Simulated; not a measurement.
## MoS2: convergence and level of theory in optics

Aim: to see which settings the spectrum of MoS2 depends on, and what each costs. The cell comes from an older database entry, whose edges can differ from later determinations, mostly by under a per cent.

Calculated with an electronic-structure code; DFT, PBE, plane-wave PAW, default files, scalar-relativistic, independent-particle optical response without local fields.

The database entry behind the starting cell differs from later determinations by our own check (about 0.3 % long), so it need not match the best structure at ambient conditions.

In doubt: masses and optical values from hybrid runs of this build are listed as unsure, which bears on optical spectra.

**1. The structure**

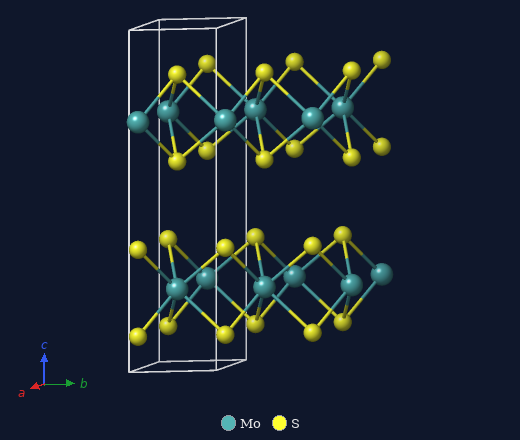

The cell as given, slightly off an axis (molybdenum teal, sulfur yellow). 2×3×1 cells are drawn.

**2. Spectrum**

The spectrum is a sum over vertical transitions between filled and empty bands at the fixed density, so many empty bands are needed.

The input, input.yaml:

```yaml
crystal:
  lattice:
    - [3.169, 0.0, 0.0]
    - [-1.5845, 2.7444345046, 0.0]
    - [0.0, 0.0, 12.324]
  atoms:
    - { symbol: Mo, position: [0.6666666667, 0.3333333333, 0.75] }
    - { symbol: Mo, position: [0.3333333333, 0.6666666667, 0.25] }
    - { symbol: S, position: [0.6666666667, 0.3333333333, 0.377] }
    - { symbol: S, position: [0.3333333333, 0.6666666667, 0.877] }
    - { symbol: S, position: [0.6666666667, 0.3333333333, 0.123] }
    - { symbol: S, position: [0.3333333333, 0.6666666667, 0.623] }
kpoints:
  mp_grid: { grid: [8, 8, 2] }
scf:
  occupations: { method: fixed }
hamiltonian:
  xc: pbe
  pseudopotentials: { kind: paw }
output:
  optics:
    e_range: [0, 20]
    de: 0.05
    sigma: 0.15
    nscf_kmesh: { grid: [9, 9, 2] }
    bands: { spectra_wanted_up_to: 20 }
```

The run is started by

```
dft run input.yaml --threads 4 --pin off --max-ram 8192MiB --backend cpu --events-out ev --progress --plain --runs-dir out
```

Numbers of over 12 decimals in the logs are rounded to 6 here.

Output:

```text
[...]
Crystal: 6 atoms, lattice volume = 107.183 Å³
Basis set: ecut = 420 eV, 2081 PW (Γ)
Bands: 32, of which v1, the nominal top of the filled ones, is band 26 counted from 1 (25 counted from 0)
[...]
Space group: P63/mmc (ITA 194), of the structure as read, at distance tolerance 4.8e-5 Å
k-points: 20 of 128
[...]
preconditioner: auto → Resta (q_TF=auto, 2.418 Å⁻¹)  ε∞=8.7  [insulator: Δε(μ)=0.982 eV  Ē_g=7.755 eV  n_scr=26 (ndim 8)  ℏωp=21.5 eV  f_vac=0.016  ε∞_Penn≈8.7]
[...]
SCF 1 converged in 10 iterations: F = -13525.540720 eV  dr2 = 9.96e-13
[...]
SCF converged after 10 iterations
Free energy (F): -13525.540720 eV
[...]
Fermi energy:    10.897315 eV
[...]
(head of the table of spectra)
# eps_inf(xx yy zz) = 16.192860 16.192860 9.922190
# eps_inf_bands = all
# eps_inf_summed_bands(xx yy zz) = 16.152940 16.152940 9.886391
# eps_inf_completed(xx yy zz) = 16.192860 16.192860 9.922190
# k_sum = mesh_cells
# eps2_relative_error = 0.0006
# eps_inf_relative_error = 0.0038
# f_sum_n_eff(xx yy zz) = 40.803455 40.803455 41.162543 of n_electrons = 52.000000
# f_sum_n_eff_momentum_only(xx yy zz) = 43.909246 43.909246 44.056949
# n_bands = 77
# n_bands_set_by = photon_energy
# valid_up_to_ev = 25.418200
# evaluated_top_ev = 89.950000
# all_electron_strengths = true
# band_completion = completed
# lanczos_steps = 11
# wanted_up_to_ev = 20.000000
# change_inside_cells = 0.0035 (estimated)
```

Elapsed: 55 s, on 4 threads of Arm Neoverse V2, shared host; peak memory 1.2 GiB.

This step gave:

```
electronic dielectric constant ε∞, mean over x, y and z (by symmetry where fewer were run)                                                          : 14.10
absorption onset, first axis (α over 10⁴ cm⁻¹, or the direct gap if that lies higher)                                                               : 1.654 eV
main peak of Im epsilon, first axis                                                                                                                 : 2.858 eV
photocurrent from vertical transitions in a film 500 nm thick on a perfect mirror (two passes), AM1.5G, no front reflection, all carriers collected : 23.89 mA/cm²
least direct gap on the mesh                                                                                                                        : 1.654 eV
bands summed                                                                                                                                        : 77
spectra valid up to                                                                                                                                 : 25.42 eV
program's estimate of the k-sum error in Im epsilon                                                                                                 : 0.06 %
electrons in the f-sum                                                                                                                              : 40.80
```

The Im ε has structure finer than the step of the table below, so its rows give means over 1 eV, whole bins alone (the curve runs from 0 to 20 eV). Peaks (eV: height): E ∥ x or y 2.9: 29.2, 4.3: 17.4, 10.3: 6.04; E ∥ z 5.5: 23.8, 9.4: 9.55.

Im ε against photon energy; means over each step:

| photon energy (eV) | E ∥ x or y | E ∥ z |
| --- | --- | --- |
| 1 | 0.0105 | 0 |
| 2 | 9.85 | 0.828 |
| 3 | 23.7 | 5.18 |
| 4 | 15.3 | 6.25 |
| 5 | 12.2 | 18.2 |
| 6 | 8.01 | 12.2 |
| 7 | 4.92 | 5.56 |
| 8 | 2.68 | 5.75 |
| 9 | 2.74 | 8.74 |
| 10 | 5.09 | 7.23 |
| 11 | 5.21 | 4.16 |
| 12 | 3.65 | 3.56 |
| 13 | 2.78 | 2.10 |
| 14 | 2.43 | 2.41 |
| 15 | 1.73 | 1.60 |
| 16 | 1.14 | 0.910 |
| 17 | 0.829 | 0.591 |
| 18 | 0.562 | 0.419 |
| 19 | 0.397 | 0.363 |

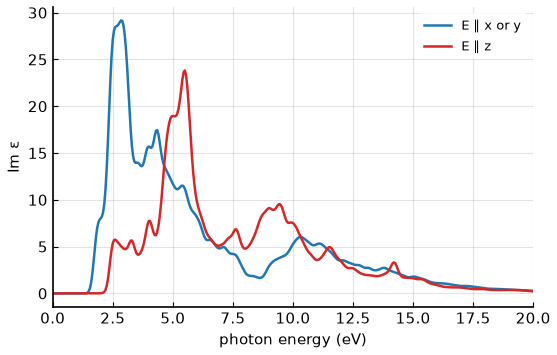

Im ε against photon energy.

**3. Base functional on a coarse mesh, 7×7×2**

A hybrid is affordable only on a coarse mesh and without interpolation, so the base functional is run as a yardstick in that way too.

input.yaml, the sections that differ from step 2:

```yaml
kpoints:
  mp_grid: { grid: [5, 5, 2] }
scf:
  occupations: { method: fixed }
  n_extra_bands: 20
output:
  optics:
    e_range: [0, 12]
    de: 0.05
    sigma: 0.2
    nscf_kmesh: { grid: [7, 7, 2] }
    kdotp_interpolation: "off"
    bands: scf
# crystal, hamiltonian: as in step 2
```

Output:

```text
[...]
Crystal: 6 atoms, lattice volume = 107.183 Å³
Basis set: ecut = 420 eV, 2081 PW (Γ)
Bands: 46, of which v1, the nominal top of the filled ones, is band 26 counted from 1 (25 counted from 0)
[...]
k-points: 10 of 50
[...]
SCF 1 converged in 10 iterations: F = -13525.541692 eV  dr2 = 7.18e-13
[...]
SCF converged after 10 iterations
Free energy (F): -13525.541692 eV
[...]
Fermi energy:    10.895837 eV
[...]
(head of the table of spectra)
# eps_inf(xx yy zz) = 15.713284 15.713284 9.742669
# eps_inf_bands = summed_by_request
# eps_inf_summed_bands(xx yy zz) = 15.713284 15.713284 9.742669
# k_sum = mesh_points (output.optics.kdotp_interpolation: off)
# eps_inf_relative_error = 0.0257
# f_sum_n_eff(xx yy zz) = 34.891487 34.891487 35.511698 of n_electrons = 52.000000
# f_sum_n_eff_momentum_only(xx yy zz) = 36.455088 36.455088 37.114605
# n_bands = 46
# valid_up_to_ev = 11.038480
# evaluated_top_ev = 74.950000
# all_electron_strengths = true
```

Elapsed: 2.3 s, on 4 threads; peak memory 0.39 GiB; 7.6 s of CPU time.

Numbers from this step:

| Property | Result |
| --- | --- |
| electronic dielectric constant ε∞, mean over x, y and z (by symmetry where fewer were run) | 13.72 |
| centre of weight of the strongest loss peak in the window | 8.444 eV |
| least direct gap on the mesh | 2.047 eV |
| bands summed | 46 |
| spectra valid up to | 11.04 eV |
| electrons in the f-sum | 34.89 |

The sum runs over mesh points 0.33 Å⁻¹ apart with no interpolation, so peaks are partly noise of the mesh and static values carry its error.

The runs together, line E ∥ x or y. Table of Im ε, E ∥ x or y by photon energy; read off at these points:

```csv
photon energy (eV),base run,"base functional on a coarse mesh, 7×7×2"
1.0,0,0
2.0,8.03,6.53
2.6,28.4,30.8
2.8,29.0,25.0
3.0,27.6,24.9
4.0,15.7,13.9
4.4,17.0,15.1
5.0,11.7,14.3
6.0,8.16,8.31
7.0,4.85,4.88
8.0,2.29,1.64
9.0,2.89,2.73
10.0,5.26,3.85
10.3,6.04,3.98
10.6,5.58,8.14
11.0,5.26,4.42
12.0,3.53,-
13.0,2.74,-
14.0,2.51,-
15.0,1.79,-
16.0,1.10,-
17.0,0.793,-
18.0,0.537,-
19.0,0.391,-
20.0,0.269,-
```

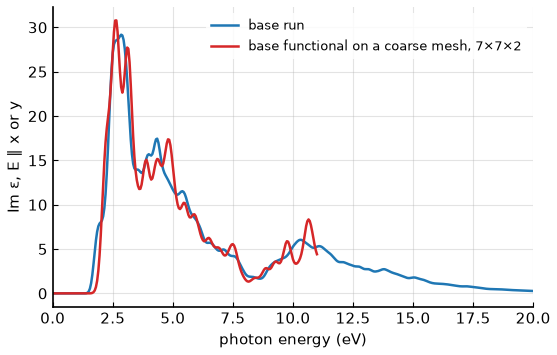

Im ε, E ∥ x or y, plotted against photon energy.

ε∞ goes from 14.1 to 13.7 and the least direct gap goes from 1.65 to 2.05 eV, in 4.2 % of the base run's time. The lines are 0.2 eV wide here and 0.15 eV there, which moves peaks by itself. This run lacks the estimate for the higher bands; the summed bands alone gave 14.1 in the other.

**4. Hybrid HSE06**

A hybrid functional mixes in exact exchange, which opens the gap towards quasiparticle values at a higher cost.

This step: DFT, HSE06, plane-wave PAW, default files, scalar-relativistic, independent-particle optical response without local fields.

input.yaml, as its differences from that of step 3:

```diff
@@ -18,3 +18,3 @@
 hamiltonian:
-  xc: pbe
+  xc: hse06
   pseudopotentials: { kind: paw }
@@ -26,3 +26,2 @@
     nscf_kmesh: { grid: [7, 7, 2] }
-    kdotp_interpolation: "off"
     bands: scf
```

Output:

```text
[...]
Crystal: 6 atoms, lattice volume = 107.183 Å³
Basis set: ecut = 420 eV, 2081 PW (Γ)
Bands: 46, of which v1, the nominal top of the filled ones, is band 26 counted from 1 (25 counted from 0)
[...]
k-points: 10 of 50
[...]
SCF 3 converged in 8 iterations: F = -13531.566738 eV  dr2 = 1.78e-12
[...]
SCF 4 converged in 5 iterations: F = -13531.566738 eV  dr2 = 6.81e-12
[...]
Free energy (F): -13531.566738 eV
[...]
Fermi energy:    10.522275 eV
[...]
(head of the table of spectra)
# eps_inf(xx yy zz) = 12.305973 12.305973 7.863609
# eps_inf_bands = summed_by_request
# eps_inf_summed_bands(xx yy zz) = 12.305973 12.305973 7.863609
# k_sum = mesh_points (a hybrid's exchange is known at the k-points alone)
# f_sum_n_eff(xx yy zz) = 39.571574 39.571574 40.057339 of n_electrons = 52.000000
# f_sum_n_eff_momentum_only(xx yy zz) = 32.256270 32.256270 32.830897
# n_bands = 46
# valid_up_to_ev = 9.157844
# loss_band_truncation_warned_of = loss_summed_bands_xx loss_summed_bands_yy
# evaluated_top_ev = 80.250000
# all_electron_strengths = true
```

Run time: 11 min. Hardware: 4 threads; peak memory 1.5 GiB; 40 min of CPU time.

This step gave:

| Property | Result |
| --- | --- |
| electronic dielectric constant ε∞, mean over x, y and z (by symmetry where fewer were run) | 10.83 |
| least direct gap on the mesh | 2.574 eV |
| spectra valid up to | 9.158 eV |
| electrons in the f-sum | 39.57 |

The sum runs over mesh points 0.33 Å⁻¹ apart with no interpolation, so peaks are partly noise of the mesh and static values carry its error.

The runs together, line E ∥ x or y. Im ε, E ∥ x or y against photon energy; read off at these points:

```
photon energy (eV)  yardstick  hybrid HSE06
               1.0          0             0
               2.0       6.53        6.5e-4
               2.6       30.8          9.23
               3.0       24.9          11.8
               3.3       20.5          25.5
               4.0       13.9          22.9
               4.8       17.4          12.4
               5.0       14.3          11.8
               6.0       8.31          14.2
               7.0       4.88          7.81
               8.0       1.64          5.36
               9.0       2.73          3.51
               9.8       5.83             -
              10.0       3.85             -
              10.6       8.14             -
              11.0       4.42             -
```

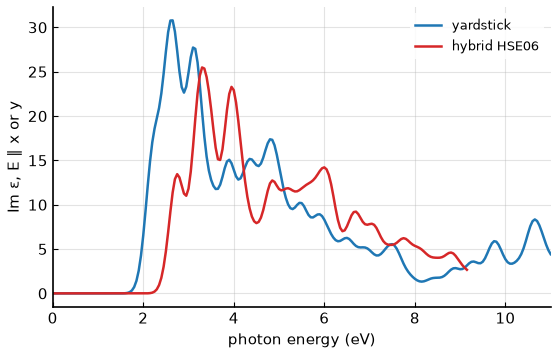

Im ε, E ∥ x or y, plotted against photon energy.

Against “base functional on a coarse mesh, 7×7×2”: ε∞ goes from 13.7 to 10.8 and the least direct gap goes from 2.05 to 2.57 eV, at 271 times that run's time.

**5. Functional LDA**

Another local or semilocal functional on the same cell shows how much of the result is the choice of functional.

This step: DFT, LDA, plane-wave PAW, default files, scalar-relativistic, independent-particle optical response without local fields.

input.yaml, as its differences from that of step 4:

```diff
@@ -13,8 +13,7 @@
 kpoints:
-  mp_grid: { grid: [5, 5, 2] }
+  mp_grid: { grid: [8, 8, 2] }
 scf:
   occupations: { method: fixed }
-  n_extra_bands: 20
 hamiltonian:
-  xc: hse06
+  xc: lda
   pseudopotentials: { kind: paw }
@@ -22,6 +21,6 @@
   optics:
-    e_range: [0, 12]
+    e_range: [0, 20]
     de: 0.05
-    sigma: 0.2
-    nscf_kmesh: { grid: [7, 7, 2] }
-    bands: scf
+    sigma: 0.15
+    nscf_kmesh: { grid: [9, 9, 2] }
+    bands: { spectra_wanted_up_to: 20 }
```

Output:

```text
[...]
Crystal: 6 atoms, lattice volume = 107.183 Å³
Basis set: ecut = 420 eV, 2081 PW (Γ)
Bands: 32, of which v1, the nominal top of the filled ones, is band 26 counted from 1 (25 counted from 0)
[...]
k-points: 20 of 128
[...]
SCF 1 converged in 10 iterations: F = -13169.702639 eV  dr2 = 4.67e-13
[...]
SCF converged after 10 iterations
Free energy (F): -13169.702639 eV
[...]
Fermi energy:    10.669481 eV
[...]
(head of the table of spectra)
# eps_inf(xx yy zz) = 16.499702 16.499702 10.258058
# eps_inf_bands = all
# eps_inf_summed_bands(xx yy zz) = 16.459159 16.459159 10.221813
# eps_inf_completed(xx yy zz) = 16.499702 16.499702 10.258058
# k_sum = mesh_cells
# eps2_relative_error = 0.0006
# eps_inf_relative_error = 0.0038
# f_sum_n_eff(xx yy zz) = 40.734518 40.734518 41.097434 of n_electrons = 52.000000
# f_sum_n_eff_momentum_only(xx yy zz) = 44.089126 44.089126 44.241496
# n_bands = 77
# n_bands_set_by = photon_energy
# valid_up_to_ev = 25.216426
# evaluated_top_ev = 89.550000
# all_electron_strengths = true
# band_completion = completed
# lanczos_steps = 11
# wanted_up_to_ev = 20.000000
# change_inside_cells = 0.0038 (estimated)
```

Wall time 55 s (4 threads); peak memory 1.2 GiB.

This step gave:

* electronic dielectric constant ε∞, mean over x, y and z (by symmetry where fewer were run): 14.42
* absorption onset, first axis (α over 10⁴ cm⁻¹, or the direct gap if that lies higher): 1.649 eV
* main peak of Im epsilon, first axis: 2.803 eV
* photocurrent from vertical transitions in a film 500 nm thick on a perfect mirror (two passes), AM1.5G, no front reflection, all carriers collected: 24.07 mA/cm²
* least direct gap on the mesh: 1.649 eV
* bands summed: 77
* spectra valid up to: 25.22 eV
* electrons in the f-sum: 40.73

The Im ε, E ∥ x or y has structure finer than the step of the table below, so its rows give means over 1 eV, whole bins alone (the curve runs from 0 to 20 eV). Peaks (eV: height): base run 2.9: 29.2, 4.3: 17.4, 10.3: 6.04; functional LDA 2.8: 29.1, 4.3: 17.9, 10.2: 6.15.

The runs together, line E ∥ x or y. The Im ε, E ∥ x or y by photon energy; means over each step:

| photon energy (eV) | base run | functional LDA |
| --- | --- | --- |
| 1 | 0.0105 | 0.0112 |
| 2 | 9.85 | 10.5 |
| 3 | 23.7 | 23.9 |
| 4 | 15.3 | 15.8 |
| 5 | 12.2 | 12.5 |
| 6 | 8.01 | 7.86 |
| 7 | 4.92 | 5.00 |
| 8 | 2.68 | 2.61 |
| 9 | 2.74 | 3.10 |
| 10 | 5.09 | 5.35 |
| 11 | 5.21 | 4.97 |
| 12 | 3.65 | 3.44 |
| 13 | 2.78 | 2.68 |
| 14 | 2.43 | 2.37 |
| 15 | 1.73 | 1.68 |
| 16 | 1.14 | 1.10 |
| 17 | 0.829 | 0.797 |
| 18 | 0.562 | 0.547 |
| 19 | 0.397 | 0.389 |

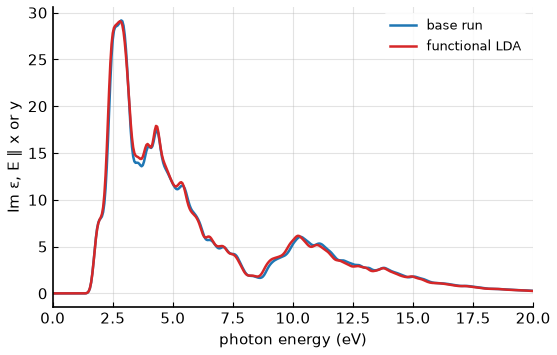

Im ε, E ∥ x or y, plotted against photon energy.

ε∞ goes from 14.1 to 14.4, the least direct gap stays at 1.65 eV, the onset stays at 1.65 eV and the main peak goes from 2.86 to 2.80 eV, at about the same cost.

**6. Functional r2SCAN**

r2SCAN is a meta-GGA; through the kinetic-energy density it tends to open gaps somewhat over a GGA.

This step: DFT, r2SCAN, plane-wave PAW, default files, scalar-relativistic, independent-particle optical response without local fields.

input.yaml, as its differences from that of step 5:

```diff
@@ -17,3 +17,3 @@
 hamiltonian:
-  xc: lda
+  xc: r2scan
   pseudopotentials: { kind: paw }
```

Output:

```text
[...]
Crystal: 6 atoms, lattice volume = 107.183 Å³
Basis set: ecut = 500 eV, 2739 PW (Γ), exchange–correlation on 96×96×360 points (64 copies of the dense FFT grid, shifted against one another)
Bands: 32, of which v1, the nominal top of the filled ones, is band 26 counted from 1 (25 counted from 0)
[...]
k-points: 20 of 128
[...]
SCF 1 converged in 10 iterations: F = -13564.282006 eV  dr2 = 2.08e-12
[...]
SCF converged after 10 iterations
Free energy (F): -13564.282006 eV
[...]
Fermi energy:    10.794085 eV
[...]
(head of the table of spectra)
# eps_inf(xx yy zz) = 15.022477 15.022477 9.178670
# eps_inf_bands = all
# eps_inf_summed_bands(xx yy zz) = 14.984312 14.984312 9.144539
# eps_inf_completed(xx yy zz) = 15.022477 15.022477 9.178670
# k_sum = mesh_cells
# eps2_relative_error = 0.0006
# eps_inf_relative_error = 0.0038
# f_sum_n_eff(xx yy zz) = 42.742446 42.742446 43.130048 of n_electrons = 52.000000
# f_sum_n_eff_momentum_only(xx yy zz) = 41.771235 41.771235 41.919191
# n_bands = 77
# n_bands_set_by = photon_energy
# valid_up_to_ev = 26.725166
# evaluated_top_ev = 93.350000
# all_electron_strengths = true
# band_completion = completed
# lanczos_steps = 9
# wanted_up_to_ev = 20.000000
# change_inside_cells = 0.0022 (estimated)
```

It took 70 s on 4 threads; peak memory 1.5 GiB; 4.6 min of CPU time.

Numbers from this step:

| Quantity | Value |
| --- | --- |
| electronic dielectric constant ε∞, mean over x, y and z (by symmetry where fewer were run) | 13.07 |
| absorption onset, first axis (α over 10⁴ cm⁻¹, or the direct gap if that lies higher) | 1.762 eV |
| main peak of Im epsilon, first axis | 3.054 eV |
| photocurrent from vertical transitions in a film 500 nm thick on a perfect mirror (two passes), AM1.5G, no front reflection, all carriers collected | 20.67 mA/cm² |
| least direct gap on the mesh | 1.762 eV |
| spectra valid up to | 26.73 eV |
| electrons in the f-sum | 42.74 |

[end of part 1 of 2]

[Logs are printed without paths, hosts, clocks, repeated set-up lines and the standing remarks that a program may print on its own settings, such as how far it seeks lower states.]

[Hosts, paths, dates, database ids (printed as entryN), source tags and the programs' standing remarks are cut or masked in the printed files.]
